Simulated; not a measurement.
# B₃ (quartet): wave-function methods side by side at distance B1–B2 = 1.336 Å, 6-31G

Aim: climb from Hartree-Fock through coupled cluster and multireference methods for B₃ (quartet) at one geometry and basis, and see what each rung misses.

Method: 6-31G, core rule «outside noble gas», up to 3 orbitals frozen; program: unnamed code, Gaussian basis.

Plan: UHF; CCSD(T) on ROHF; CCSD(T) on UHF; BCCD(T) on ROHF; CISD as a restricted active space (open shells left free, so some higher excitations enter); CCSDT(Q) on ROHF; CCSDT(Q) on UHF; CCSDTQ on ROHF; CCSDTQ on UHF; CASSCF and MRCISD+Q, 5 electrons in 5 orbitals; CASSCF and NEVPT2, 5 electrons in 5 orbitals; CASSCF and MRCISD+Q, 9 electrons in 12 orbitals; CASSCF and NEVPT2, 9 electrons in 12 orbitals; Full CI; Full CI in the symmetry of the determinant.

4 further runs of the same task are left out: 1 for a known fault of the program, 3 that didn't finish. Runs told in other sessions of the task aren't counted.

**1. The system**

The geometry derives from a PBE0/def2-TZVP stationary point (not a proven minimum). One bond is set to the value named and the two fragments are kept rigid.

3 atoms, charge 0, spin multiplicity 4.

Atoms are counted from 1 here; the program's logs count them from 0.

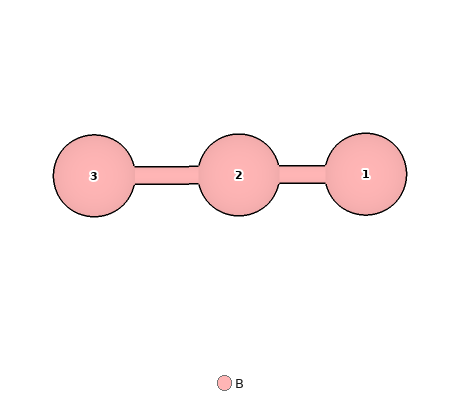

The structure; boron pink; atoms are numbered from 1 in the order of the file.

In the tables R marks a restricted open-shell determinant and U an unrestricted one; 'valence' is the active space of 9 electrons in 12 orbitals; 'pair' is the active space of 5 electrons in 5 orbitals; energies count from the table's Hartree-Fock row.

**2. UHF**

The input, in.yaml:

```yaml
crystal:
  periodic: [false, false, false]
  atoms:
    - {symbol: B, position_ang: [0.000000, 0.000000, -1.397833]}
    - {symbol: B, position_ang: [0.000000, 0.000000, -0.061833]}
    - {symbol: B, position_ang: [0.000000, 0.000000, 1.459667]}
basis:
  gaussian: {orbitals: 6-31G}
magnetization: {spin_polarized: true, initial_magnetization: 3}
hamiltonian: {xc: hf}
output: {orbitals: {seedname: orbitals}}
```

On the command line:

```sh
> dft run in.yaml --threads 1 --pin off --events-out ev --progress --plain --max-ram 2560MiB --backend cpu
```

Standard output:

```text
Functional definition: HF
  name "HF"
  cite "Fock, Z. Phys. 61, 126 (1930) doi:10.1007/BF01340294"
  parent pbe
  exchange = exact_x
  correlation = 0
378 factors; integrals over basis functions are off by at most 1.1e-4 eV
mean field evaluation 1: about -2003.8692 eV, gradient 1.3e1 eV
mean field evaluation 2: about -2003.8870 eV, gradient 1.3e1 eV
mean field evaluation 4: about -2005.6422 eV, gradient 2.4e0 eV
mean field evaluation 8: about -2005.7516 eV, gradient 2.4e-1 eV
mean field evaluation 16: about -2005.8909 eV, gradient 1.4e-2 eV
mean field evaluation 32: about -2005.8681 eV, gradient 4.6e-2 eV
mean field evaluation 64: about -1999.0813 eV, gradient 9.7e0 eV
mean field evaluation 96: about -2005.7553 eV, gradient 2.5e-1 eV
mean field evaluation 128: about -2004.7632 eV, gradient 3.0e-1 eV
mean field evaluation 160: about -2005.7223 eV, gradient 4.8e-1 eV
mean field evaluation 192: about -2005.7965 eV, gradient 2.0e-6 eV
mean field -2005.89086653 eV, -73.7151297034 hartree, gradient 6.8e-6 eV, S^2 4.176666; 5 other end points of the search recorded, 0 dependent functions left out
reference -2005.89086653 eV, -73.7151297034 hartree; 9, 6 occupied and 18, 21 virtual orbitals, 378 factors
Total energy: -2005.89086653 eV, -73.7151297034 hartree
```

Wall time 0.4 s (1 thread of AMD EPYC 7R13, shared host).

From the report: ⟨S²⟩ of the determinant 4.177 (pure quartet: 3.75).

**3. CCSD(T) on ROHF**

Changes to in.yaml since step 2:

```diff
@@ -8,4 +8,3 @@
   gaussian: {orbitals: 6-31G}
-magnetization: {spin_polarized: true, initial_magnetization: 3}
-hamiltonian: {xc: hf}
-output: {orbitals: {seedname: orbitals}}
+magnetization: {spin_polarized: false, initial_magnetization: 3}
+correlation: {method: ccsd_t, electrons: outside_noble_gas}
```

Launched as before.

Standard output, cut to the lines that bear on the results:

```text
Functional definition: HF
  name "HF"
  cite "Fock, Z. Phys. 61, 126 (1930) doi:10.1007/BF01340294"
  parent pbe
[...]
378 factors; integrals over basis functions are off by at most 1.1e-4 eV
[...]
mean field -2005.69322815 eV, -73.7078666270 hartree, gradient 3.1e-6 eV, S^2 3.750000; 16 other end points of the search recorded, 0 dependent functions left out
[...]
determinant -2005.69322815 eV, -73.7078666270 hartree, with singles and doubles -2009.49078611 eV, -73.8474243076 hartree
determinant -2005.18066237 eV, -73.6890301820 hartree, with singles and doubles -2008.52666136 eV, -73.8119933769 hartree
determinant -2004.12742975 eV, -73.6503245971 hartree, with singles and doubles -2007.69260610 eV, -73.7813424112 hartree
determinant -2003.37682042 eV, -73.6227402129 hartree, with singles and doubles -2006.58454899 eV, -73.7406220637 hartree
[...]
determinant -2002.61440953 eV, -73.5947221293 hartree, with singles and doubles -2006.36453345 eV, -73.7325366415 hartree
determinant -2002.42812231 eV, -73.5878762002 hartree, with singles and doubles -2006.48156997 eV, -73.7368376544 hartree
determinant -2002.27104433 eV, -73.5821036909 hartree, with singles and doubles -2006.42867108 eV, -73.7348936559 hartree
determinant -2001.91494755 eV, -73.5690173757 hartree, with singles and doubles -2005.88789761 eV, -73.7150205977 hartree
3 core orbitals not correlated: weight in the atoms' cores, before any rotation towards them, 1.000 or more for the frozen orbitals, at most 0.000 for the correlated occupied ones
reference -2005.69322815 eV, -73.7078666270 hartree; 6, 3 occupied and 18, 21 virtual orbitals, 378 factors
second order -3.06529615 eV of doubles, -0.02942265 eV of singles
cycle   1  -3.79830572 eV  change   -7.5e-4 eV  update   4.9e-3
[...]
cycle  11  -3.80870423 eV  change    4.8e-6 eV  update   9.1e-6
perturbative correction -0.27867865 eV, -0.0102412513 hartree
Total energy: -2009.78061103 eV, -73.8580751772 hartree
```

It took 1.8 s on 1 thread of AMD EPYC 7R13, shared host.

From the report: correlation -4.0874 eV; T1 0.032; largest double amplitude 0.16.

**4. CCSD(T) on UHF**

Changes to in.yaml since step 3:

```diff
@@ -8,3 +8,3 @@
   gaussian: {orbitals: 6-31G}
-magnetization: {spin_polarized: false, initial_magnetization: 3}
+magnetization: {spin_polarized: true, initial_magnetization: 3}
 correlation: {method: ccsd_t, electrons: outside_noble_gas}
```

The command is unchanged.

Standard output, cut to the lines that bear on the results:

```text
Functional definition: HF
  name "HF"
  cite "Fock, Z. Phys. 61, 126 (1930) doi:10.1007/BF01340294"
  parent pbe
[...]
378 factors; integrals over basis functions are off by at most 1.1e-4 eV
[...]
mean field -2005.89086653 eV, -73.7151297034 hartree, gradient 1.3e-6 eV, S^2 4.176665; 24 other end points of the search recorded, 0 dependent functions left out
determinant -2005.89086653 eV, -73.7151297034 hartree, with singles and doubles -2009.50108660 eV, -73.8478028437 hartree
determinant -2005.79647032 eV, -73.7116607067 hartree, with singles and doubles -2009.49078854 eV, -73.8474243972 hartree
determinant -2005.22213355 eV, -73.6905542197 hartree, with singles and doubles -2008.52730281 eV, -73.8120169494 hartree
determinant -2004.90806418 eV, -73.6790123830 hartree, with singles and doubles -2007.57245249 eV, -73.7769268475 hartree
[...]
determinant -2002.58630053 eV, -73.5936891426 hartree, with singles and doubles -2006.50878802 eV, -73.7378378991 hartree
determinant -2005.89086653 eV, -73.7151297034 hartree, with singles and doubles -2009.52009221 eV, -73.8485012871 hartree
determinant -2005.79647032 eV, -73.7116607067 hartree, with singles and doubles -2009.50913227 eV, -73.8480985168 hartree
[...]
3 core orbitals not correlated: weight in the atoms' cores, before any rotation towards them, 1.000 or more for the frozen orbitals, at most 0.000 for the correlated occupied ones
reference -2005.79647032 eV, -73.7116607067 hartree; 6, 3 occupied and 18, 21 virtual orbitals, 378 factors
second order -2.61216801 eV of doubles, -0.00000000 eV of singles
cycle   1  -3.71266256 eV  change   -6.1e-7 eV  update   3.3e-6
perturbative correction -0.24105109 eV, -0.0088584643 hartree
WARN: the results are in doubt because among natural orbitals full CI differs from the method by -0.083 eV
Total energy: -2009.75018398 eV, -73.8569570035 hartree
In doubt: among natural orbitals full CI differs from the method by -0.083 eV
```

It took 2.8 s on 1 thread of AMD EPYC 7R13, shared host.

From the report: ⟨S²⟩ of the determinant 4.126 (pure quartet: 3.75); correlation -3.9537 eV; T1 0.087; largest double amplitude 0.18. The program marks this result as in doubt; its last lines say why.

**5. BCCD(T) on ROHF**

Changes to in.yaml since step 4:

```diff
@@ -8,3 +8,3 @@
   gaussian: {orbitals: 6-31G}
-magnetization: {spin_polarized: true, initial_magnetization: 3}
-correlation: {method: ccsd_t, electrons: outside_noble_gas}
+magnetization: {spin_polarized: false, initial_magnetization: 3}
+correlation: {method: bccd_t, electrons: outside_noble_gas}
```

The command is unchanged.

Standard output, cut to the lines that bear on the results:

```text
Functional definition: HF
  name "HF"
  cite "Fock, Z. Phys. 61, 126 (1930) doi:10.1007/BF01340294"
  parent pbe
[...]
378 factors; integrals over basis functions are off by at most 1.1e-4 eV
[...]
mean field -2005.69322815 eV, -73.7078666270 hartree, gradient 3.1e-6 eV, S^2 3.750000; 16 other end points of the search recorded, 0 dependent functions left out
[...]
determinant -2005.69322815 eV, -73.7078666270 hartree, with singles and doubles -2009.49078611 eV, -73.8474243076 hartree
determinant -2005.18066237 eV, -73.6890301820 hartree, with singles and doubles -2008.52666136 eV, -73.8119933769 hartree
determinant -2004.12742975 eV, -73.6503245971 hartree, with singles and doubles -2007.69260610 eV, -73.7813424112 hartree
determinant -2003.37682042 eV, -73.6227402129 hartree, with singles and doubles -2006.58454899 eV, -73.7406220637 hartree
[...]
determinant -2002.42812231 eV, -73.5878762002 hartree, with singles and doubles -2006.48156997 eV, -73.7368376544 hartree
determinant -2002.27104433 eV, -73.5821036909 hartree, with singles and doubles -2006.42867108 eV, -73.7348936559 hartree
determinant -2001.91494755 eV, -73.5690173757 hartree, with singles and doubles -2005.88789761 eV, -73.7150205977 hartree
3 core orbitals not correlated: weight in the atoms' cores, before any rotation towards them, 1.000 or more for the frozen orbitals, at most 0.000 for the correlated occupied ones
reference -2005.69322815 eV, -73.7078666270 hartree; 6, 3 occupied and 18, 21 virtual orbitals, 378 factors
second order -3.06529615 eV of doubles, -0.02942265 eV of singles
cycle   1  -3.76451945 eV  change    3.3e-2 eV  update   1.9e-2
[...]
cycle  15  -3.77778755 eV  change   -3.6e-7 eV  update   8.8e-6
perturbative correction -0.30254819 eV, -0.0111184409 hartree
WARN: the results are in doubt because among natural orbitals full CI differs from the method by -0.081 eV
Total energy: -2009.77356389 eV, -73.8578161994 hartree
In doubt: among natural orbitals full CI differs from the method by -0.081 eV
```

It took 2.1 s on 1 thread of AMD EPYC 7R13, shared host.

From the report: correlation -4.0803 eV; largest double amplitude 0.15. Mind the lines of doubt at the end of the log.

**6. CISD as a restricted active space (open shells left free, so some higher excitations enter)**

Changes to in.yaml since step 5:

```diff
@@ -9,2 +9,2 @@
 magnetization: {spin_polarized: false, initial_magnetization: 3}
-correlation: {method: bccd_t, electrons: outside_noble_gas}
+correlation: {active_space: {ras: {orbitals: [3, 3, 18], electrons: 9, max_holes: 2, max_particles: 2}, fixed_orbitals: true}}
```

Same command.

Standard output:

```text
Functional definition: HF
  name "HF"
  cite "Fock, Z. Phys. 61, 126 (1930) doi:10.1007/BF01340294"
  parent pbe
  exchange = exact_x
  correlation = 0
378 factors; integrals over basis functions are off by at most 1.1e-4 eV
mean field evaluation 1: about -2002.5959 eV, gradient 1.0e1 eV
mean field evaluation 2: about -2002.6090 eV, gradient 1.0e1 eV
mean field evaluation 4: about -2004.2014 eV, gradient 3.8e0 eV
mean field evaluation 8: about -2005.1711 eV, gradient 5.5e-1 eV
mean field evaluation 16: about -2001.7871 eV, gradient 7.5e0 eV
mean field evaluation 32: about -2001.9149 eV, gradient 9.1e-5 eV
mean field evaluation 64: about -2005.6001 eV, gradient 3.0e0 eV
mean field evaluation 96: about -2003.3375 eV, gradient 3.4e0 eV
mean field -2005.69322815 eV, -73.7078666270 hartree, gradient 3.1e-6 eV, S^2 3.750000; 12 other end points of the search recorded, 0 dependent functions left out
reference -2005.69322815 eV, -73.7078666270 hartree; 9, 6 occupied and 18, 21 virtual orbitals, 378 factors
state -2009.30091579 eV, -73.8404467024 hartree
Total energy: -2009.30091579 eV, -73.8404467024 hartree
```

Run time: 1.9 s. Hardware: 1 thread of AMD EPYC 7R13, shared host.

From the report: 10,333 determinants.

**7. CCSDT(Q) on ROHF**

Changes to in.yaml since step 6:

```diff
@@ -9,2 +9,2 @@
 magnetization: {spin_polarized: false, initial_magnetization: 3}
-correlation: {active_space: {ras: {orbitals: [3, 3, 18], electrons: 9, max_holes: 2, max_particles: 2}, fixed_orbitals: true}}
+correlation: {method: ccsdt_q, electrons: outside_noble_gas}
```

Launched as before.

Standard output, cut to the lines that bear on the results:

```text
Functional definition: HF
  name "HF"
  cite "Fock, Z. Phys. 61, 126 (1930) doi:10.1007/BF01340294"
  parent pbe
[...]
591 factors; integrals over basis functions are off by at most 1.1e-7 eV
[...]
mean field -2005.69326386 eV, -73.7078679390 hartree, gradient 3.1e-6 eV, S^2 3.750000; 16 other end points of the search recorded, 0 dependent functions left out
[...]
determinant -2005.69326386 eV, -73.7078679390 hartree, with singles and doubles -2009.49082253 eV, -73.8474256461 hartree
determinant -2005.18069301 eV, -73.6890313079 hartree, with singles and doubles -2008.52669467 eV, -73.8119946007 hartree
determinant -2004.12746498 eV, -73.6503258916 hartree, with singles and doubles -2007.69264195 eV, -73.7813437285 hartree
determinant -2003.37685246 eV, -73.6227413904 hartree, with singles and doubles -2006.58458171 eV, -73.7406232658 hartree
[...]
determinant -2002.61445400 eV, -73.5947237635 hartree, with singles and doubles -2006.36457497 eV, -73.7325381675 hartree
determinant -2002.42816533 eV, -73.5878777812 hartree, with singles and doubles -2006.48161339 eV, -73.7368392501 hartree
determinant -2002.27107555 eV, -73.5821048383 hartree, with singles and doubles -2006.42870594 eV, -73.7348949371 hartree
determinant -2001.91499591 eV, -73.5690191532 hartree, with singles and doubles -2005.88793960 eV, -73.7150221405 hartree
3 core orbitals not correlated: weight in the atoms' cores, before any rotation towards them, 1.000 or more for the frozen orbitals, at most 0.000 for the correlated occupied ones
reference -2005.69326386 eV, -73.7078679390 hartree; 6, 3 occupied and 18, 21 virtual orbitals, 591 factors
second order -3.06530362 eV of doubles, -0.02942302 eV of singles
cycle   1  -3.43368756 eV  change   -3.4e-1 eV  update   1.1e-1
[...]
cycle  26  -4.16597906 eV  change   -4.8e-7 eV  update   1.1e-6
perturbative correction -0.01895395 eV, -0.0006965447 hartree
Total energy: -2009.87819687 eV, -73.8616613905 hartree
```

Wall time 6.5 s (1 thread of AMD EPYC 7R13, shared host).

From the report: correlation -4.1849 eV; T1 0.033; largest double amplitude 0.19.

**8. CCSDT(Q) on UHF**

Changes to in.yaml since step 7:

```diff
@@ -8,3 +8,3 @@
   gaussian: {orbitals: 6-31G}
-magnetization: {spin_polarized: false, initial_magnetization: 3}
+magnetization: {spin_polarized: true, initial_magnetization: 3}
 correlation: {method: ccsdt_q, electrons: outside_noble_gas}
```

Launched as before.

Standard output, cut to the lines that bear on the results:

```text
Functional definition: HF
  name "HF"
  cite "Fock, Z. Phys. 61, 126 (1930) doi:10.1007/BF01340294"
  parent pbe
[...]
591 factors; integrals over basis functions are off by at most 1.1e-7 eV
[...]
mean field -2005.89090687 eV, -73.7151311857 hartree, gradient 1.3e-6 eV, S^2 4.176669; 24 other end points of the search recorded, 0 dependent functions left out
determinant -2005.89090687 eV, -73.7151311857 hartree, with singles and doubles -2009.50112446 eV, -73.8478042350 hartree
determinant -2005.79650884 eV, -73.7116621222 hartree, with singles and doubles -2009.49082413 eV, -73.8474257051 hartree
determinant -2005.22216346 eV, -73.6905553188 hartree, with singles and doubles -2008.52733635 eV, -73.8120181822 hartree
determinant -2004.90810194 eV, -73.6790137707 hartree, with singles and doubles -2007.57249647 eV, -73.7769284639 hartree
[...]
determinant -2002.70395975 eV, -73.5980130393 hartree, with singles and doubles -2006.81489558 eV, -73.7490871446 hartree
determinant -2002.58634277 eV, -73.5936906951 hartree, with singles and doubles -2006.50883253 eV, -73.7378395349 hartree
determinant -2005.89090687 eV, -73.7151311857 hartree, with singles and doubles -2009.52012885 eV, -73.8485026335 hartree
determinant -2005.79650884 eV, -73.7116621222 hartree, with singles and doubles -2009.50916838 eV, -73.8480998437 hartree
3 core orbitals not correlated: weight in the atoms' cores, before any rotation towards them, 1.000 or more for the frozen orbitals, at most 0.000 for the correlated occupied ones
reference -2005.79650884 eV, -73.7116621222 hartree; 6, 3 occupied and 18, 21 virtual orbitals, 591 factors
second order -2.61217064 eV of doubles, -0.00000000 eV of singles
cycle   1  -3.06214137 eV  change   -4.5e-1 eV  update   1.1e-1
[...]
cycle  29  -4.06730989 eV  change   -4.8e-7 eV  update   8.9e-7
perturbative correction -0.02782174 eV, -0.0010224303 hartree
Total energy: -2009.89164047 eV, -73.8621554339 hartree
```

It took 8 s on 1 thread of AMD EPYC 7R13, shared host.

From the report: ⟨S²⟩ of the determinant 4.126 (pure quartet: 3.75); correlation -4.0951 eV; T1 0.101; largest double amplitude 0.23.

**9. CCSDTQ on ROHF**

Changes to in.yaml since step 8:

```diff
@@ -8,3 +8,3 @@
   gaussian: {orbitals: 6-31G}
-magnetization: {spin_polarized: true, initial_magnetization: 3}
-correlation: {method: ccsdt_q, electrons: outside_noble_gas}
+magnetization: {spin_polarized: false, initial_magnetization: 3}
+correlation: {method: ccsdtq, electrons: outside_noble_gas}
```

On the command line:

```sh
> dft run in.yaml --threads 2 --pin off --events-out ev --progress --plain --max-ram 15360MiB --backend cuda --devices 0, --max-vram 18GiB
```

Standard output, cut to the lines that bear on the results:

```text
Functional definition: HF
  name "HF"
  cite "Fock, Z. Phys. 61, 126 (1930) doi:10.1007/BF01340294"
  parent pbe
[...]
591 factors; integrals over basis functions are off by at most 1.1e-7 eV
[...]
mean field -2005.69326386 eV, -73.7078679390 hartree, gradient 3.1e-6 eV, S^2 3.750000; 16 other end points of the search recorded, 0 dependent functions left out
[...]
determinant -2005.69326386 eV, -73.7078679390 hartree, with singles and doubles -2009.49081958 eV, -73.8474255379 hartree
determinant -2005.18069301 eV, -73.6890313079 hartree, with singles and doubles -2008.52669329 eV, -73.8119945500 hartree
determinant -2004.12746498 eV, -73.6503258916 hartree, with singles and doubles -2007.69264052 eV, -73.7813436763 hartree
determinant -2003.37685246 eV, -73.6227413904 hartree, with singles and doubles -2006.58458135 eV, -73.7406232528 hartree
[...]
determinant -2002.61445400 eV, -73.5947237635 hartree, with singles and doubles -2006.36457461 eV, -73.7325381541 hartree
determinant -2002.42816533 eV, -73.5878777812 hartree, with singles and doubles -2006.48161083 eV, -73.7368391558 hartree
determinant -2002.27107555 eV, -73.5821048383 hartree, with singles and doubles -2006.42870248 eV, -73.7348948100 hartree
determinant -2001.91499591 eV, -73.5690191532 hartree, with singles and doubles -2005.88794457 eV, -73.7150223234 hartree
3 core orbitals not correlated: weight in the atoms' cores, before any rotation towards them, 1.000 or more for the frozen orbitals, at most 0.000 for the correlated occupied ones
reference -2005.69326386 eV, -73.7078679390 hartree; 6, 3 occupied and 18, 21 virtual orbitals, 591 factors
second order -3.06530362 eV of doubles, -0.02942302 eV of singles
cycle   1  -3.43368872 eV  change   -3.4e-1 eV  update   1.1e-1
[...]
cycle  30  -4.18591870 eV  change    1.3e-7 eV  update   8.3e-7
Total energy: -2009.87918256 eV, -73.8616976139 hartree
```

Wall time 23 s (1 × H100 (card shared with other runs) with 2 threads of AMD EPYC 7R13, shared host); peak host memory 0.86 GiB.

From the report: correlation -4.1859 eV; T1 0.032; largest double amplitude 0.19.

(Part 1 of 2 ends here.)
